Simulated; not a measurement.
# What a change does: single-point calculation on SbOs3

System: SbOs3 (Fm-3m, 4 atoms in the cell).
Method of run A: DFT PBEsol, scalar-relativistic, plane waves, PAW, no spin polarisation.

The structure was made by swapping elements on the sites of another compound; it need not be a known phase. Text and figures count atoms from 1; the logs count them from 0 in places.

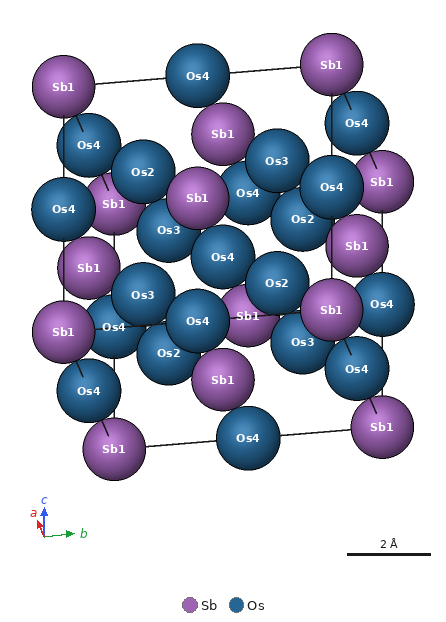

Figure 1. The input geometry (spheres-only view of the cell 4 times as large as that of the calculation, set on its symmetry axes, seen at an oblique angle; atoms are numbered from 1 in the order of the input).

### Input, run A
```yaml
crystal:
  lattice:
    - [0.0, 3.2931788425, 3.2931788425]
    - [3.2931788425, 0.0, 3.2931788425]
    - [3.2931788425, 3.2931788425, 0.0]
  atoms:
    - { symbol: Sb, position: [0.0, 0.0, 0.0] }
    - { symbol: Os, position: [0.25, 0.25, 0.25] }
    - { symbol: Os, position: [0.75, 0.75, 0.75] }
    - { symbol: Os, position: [0.5, 0.5, 0.5] }
basis:
  ecutwfc: 420
kpoints:
  mp_grid: { grid: [12, 12, 12] }
hamiltonian:
  xc: pbesol
scf:
  occupations: { method: gaussian, width: 0.1 }
output:
  forces: true
  stress: true
  eigenvalues: true
```

Launched with:
```bash
dft run input.yaml --threads 1 --pin off --max-ram 1331MiB --backend cpu --events-out ev --progress --plain --runs-dir out
```

Hardware: 1 thread of an Arm (aarch64) CPU, shared host.

### Output, shortened to warnings, some set-up lines, iterations and results (run A)
```
Basis set: ecut = 420 eV, 1411 PW (Γ), exchange–correlation on 64×64×64 points (8 copies of the dense FFT grid, shifted against one another)
Symmetry: 48 space group operations
k-points: 72 of 1728
Initial density: superposition of atomic densities (neutral atoms: chi_scale 0, normalization atom), corrected by the library's trained network
[...]
SCF iter   1: F=—  HF=-40156.664614 eV  |F-HF|=—  |Δ(HF+E_count)|=         —  Δρ=1.84e-2  dr2=4.36e-1  ethr=1.77e-3  ⟨swp⟩=5.8  Hψ=9667  notcnv=0
SCF iter   2: F=—  HF=-40156.629625 eV  |F-HF|=—  |Δ(HF+E_count)|=   3.50e-2  Δρ=8.57e-3  dr2=1.00e-1  ethr=6.92e-4  ⟨swp⟩=1.0  Hψ=3312  notcnv=0
SCF iter   3: F=—  HF=-40156.619224 eV  |F-HF|=—  |Δ(HF+E_count)|=   1.04e-2  Δρ=1.33e-3  dr2=8.51e-4  ethr=1.59e-4  ⟨swp⟩=1.3  Hψ=2771  notcnv=0
SCF iter   4: F=—  HF=-40156.619221 eV  |F-HF|=—  |Δ(HF+E_count)|=   3.00e-6  Δρ=4.95e-4  dr2=2.38e-4  ethr=1.35e-6  ⟨swp⟩=2.0  Hψ=3700  notcnv=0
SCF iter   5: F=—  HF=-40156.619202 eV  |F-HF|=—  |Δ(HF+E_count)|=   1.89e-5  Δρ=5.30e-5  dr2=3.02e-6  ethr=3.79e-7  ⟨swp⟩=1.0  Hψ=2718  notcnv=0
SCF iter   6: F=—  HF=-40156.619207 eV  |F-HF|=—  |Δ(HF+E_count)|=   4.87e-6  Δρ=2.15e-5  dr2=3.77e-7  ethr=4.79e-9  ⟨swp⟩=2.0  Hψ=3972  notcnv=0
SCF iter   7: F=-40156.619207 eV  HF=-40156.619207 eV  |F-HF|=3.93e-8  |Δ(HF+E_count)|=   4.58e-8  Δρ=6.32e-6  dr2=4.36e-8  ethr=1.59e-10  ⟨swp⟩=5.6  Hψ=9381  notcnv=0
SCF 1 converged in 7 iterations: F = -40156.619207 eV  dr2 = 4.36e-8
SCF converged after 7 iterations
Free energy (F): -40156.619207 eV
Harris-Foulkes:  -40156.619207 eV  (|F-HF|=3.93e-8)
Internal energy: -40156.571358 eV  (E = F + TS)
E sigma→0 (E₀):  -40156.595282 eV
Entropy (-TS):   -0.047849 eV (-11.962 meV/atom)
Fermi energy:    19.365023 eV
--- Per-component energies (eV) ---
  E_band       = -519.495592
  E_kinetic    = 1888.837960
  E_local      = -4193.625166  (includes V_loc(G=0)·N_el)
  E_nonlocal   = 367.109273
  E_hartree    = 1745.079889
  E_xc         = -927.047549
  E_vxc        = -939.746139  (∫ρ·V_xc dr)
  E_paw        = -31140.244237  (= ΣΔE_a)
  E_vpaw       = -1132.228472  (= ΣTr[D̂ρ^β])
  E_aug_tail   = -0.000215  (compensation charges beyond the density's cutoff)
  E_ewald      = -7897.756969
  E_core_change = 1.075656  (= ΣΔE_core)
  E_smearing   = -0.047849  (= −TS)
  E_closure    = 0.000000  (closes the sum)
  Σ components = -40156.619207   (vs F -40156.619207, Δ=0.00e0)
--- Forces (eV/Å), atoms counted from 1 ---
  atom   1  Sb    -0.00000000     0.00000000     0.00000000
  atom   2  Os    -0.00000000     0.00000000     0.00000000
  atom   3  Os    -0.00000000    -0.00000000     0.00000000
  atom   4  Os     0.00000000    -0.00000000    -0.00000000
  max |Σ_I F_I| component: 4.63e-17 eV/Å
--- Stress (GPa, compression-positive) ---
      -27.110734       0.000000       0.000000
        0.000000     -27.110734      -0.000000
        0.000000      -0.000000     -27.110734
  P = ⅓ Tr σ = -27.1107 GPa (-271.107 kbar)
```

Run B used a changed input.

### The two runs side by side

| quantity | run A | run B |
| --- | --- | --- |
| outcome | converged | converged |
| free energy per atom (eV) | −10039.1548 | −10039.1583 |
| energy per atom, smearing taken to zero (eV) | −10039.1488 | −10039.1521 |
| gap on the mesh (eV) | 0.00 | 0.00 |
| pressure (GPa) | −27.11 | −27.42 |
| largest force (eV/Å) | 0.000 | 0.000 |
| SCF iterations | 7 | 7 |
| irreducible k-points | 72 | 16 |
| plane waves at Γ | 1411 | 1411 |
| wall time (shared host) | 8.3 s | 2.2 s |

What was changed in the input?

The change (lines with − go, lines with + come):
```diff
-  mp_grid: { grid: [12, 12, 12] }
+  mp_grid: { grid: [6, 6, 6] }
```

The free energy of run B is 3.5 meV per atom lower, which measures how much it depends on this numerical setting. The pressure goes from −27.11 to −27.42 GPa. The number of SCF iterations is the same. The irreducible k-points go from 72 to 16.

### Output, shortened to warnings, some set-up lines, iterations and results (run B)
```
Basis set: ecut = 420 eV, 1411 PW (Γ), exchange–correlation on 64×64×64 points (8 copies of the dense FFT grid, shifted against one another)
Symmetry: 48 space group operations
k-points: 16 of 216
Initial density: superposition of atomic densities (neutral atoms: chi_scale 0, normalization atom), corrected by the library's trained network
[...]
SCF iter   1: F=—  HF=-40156.673095 eV  |F-HF|=—  |Δ(HF+E_count)|=         —  Δρ=1.75e-2  dr2=3.98e-1  ethr=1.77e-3  ⟨swp⟩=5.8  Hψ=2156  notcnv=0
SCF iter   2: F=—  HF=-40156.642495 eV  |F-HF|=—  |Δ(HF+E_count)|=   3.06e-2  Δρ=8.17e-3  dr2=9.31e-2  ethr=6.32e-4  ⟨swp⟩=1.0  Hψ=736  notcnv=0
SCF iter   3: F=—  HF=-40156.633043 eV  |F-HF|=—  |Δ(HF+E_count)|=   9.45e-3  Δρ=1.20e-3  dr2=6.85e-4  ethr=1.48e-4  ⟨swp⟩=1.4  Hψ=615  notcnv=0
SCF iter   4: F=—  HF=-40156.633042 eV  |F-HF|=—  |Δ(HF+E_count)|=   1.19e-6  Δρ=2.74e-4  dr2=5.69e-5  ethr=1.09e-6  ⟨swp⟩=2.0  Hψ=825  notcnv=0
SCF iter   5: F=—  HF=-40156.633038 eV  |F-HF|=—  |Δ(HF+E_count)|=   3.53e-6  Δρ=5.20e-5  dr2=2.09e-6  ethr=9.03e-8  ⟨swp⟩=1.4  Hψ=614  notcnv=0
SCF iter   6: F=—  HF=-40156.633038 eV  |F-HF|=—  |Δ(HF+E_count)|=   5.15e-7  Δρ=1.48e-5  dr2=1.56e-7  ethr=3.32e-9  ⟨swp⟩=2.0  Hψ=854  notcnv=0
SCF iter   7: F=-40156.633038 eV  HF=-40156.633038 eV  |F-HF|=1.88e-8  |Δ(HF+E_count)|=   2.86e-8  Δρ=4.18e-6  dr2=2.12e-8  ethr=1.59e-10  ⟨swp⟩=5.6  Hψ=2057  notcnv=0
SCF 1 converged in 7 iterations: F = -40156.633038 eV  dr2 = 2.12e-8
SCF converged after 7 iterations
Free energy (F): -40156.633038 eV
Harris-Foulkes:  -40156.633038 eV  (|F-HF|=1.88e-8)
Internal energy: -40156.584088 eV  (E = F + TS)
E sigma→0 (E₀):  -40156.608563 eV
Entropy (-TS):   -0.048950 eV (-12.237 meV/atom)
Fermi energy:    19.376454 eV
--- Per-component energies (eV) ---
  E_band       = -519.406187
  E_kinetic    = 1889.011581
  E_local      = -4193.938690  (includes V_loc(G=0)·N_el)
  E_nonlocal   = 367.149392
  E_hartree    = 1745.306809
  E_xc         = -927.018083
  E_vxc        = -939.714444  (∫ρ·V_xc dr)
  E_paw        = -31140.413570  (= ΣΔE_a)
  E_vpaw       = -1132.526342  (= ΣTr[D̂ρ^β])
  E_aug_tail   = -0.000215  (compensation charges beyond the density's cutoff)
  E_ewald      = -7897.756969
  E_core_change = 1.075656  (= ΣΔE_core)
  E_smearing   = -0.048950  (= −TS)
  E_closure    = -0.000000  (closes the sum)
  Σ components = -40156.633038   (vs F -40156.633038, Δ=0.00e0)
--- Forces (eV/Å), atoms counted from 1 ---
  atom   1  Sb    -0.00000000    -0.00000000    -0.00000000
  atom   2  Os     0.00000000    -0.00000000     0.00000000
  atom   3  Os     0.00000000     0.00000000    -0.00000000
  atom   4  Os     0.00000000    -0.00000000     0.00000000
  max |Σ_I F_I| component: 9.25e-18 eV/Å
--- Stress (GPa, compression-positive) ---
      -27.423997       0.000000       0.000000
        0.000000     -27.423997      -0.000000
       -0.000000       0.000000     -27.423997
  P = ⅓ Tr σ = -27.4240 GPa (-274.240 kbar)
```

For both runs: Spin–orbit coupling is left out, which matters for Os. The cell is under a tension of 27 GPa at this level, so it is not at its equilibrium volume.
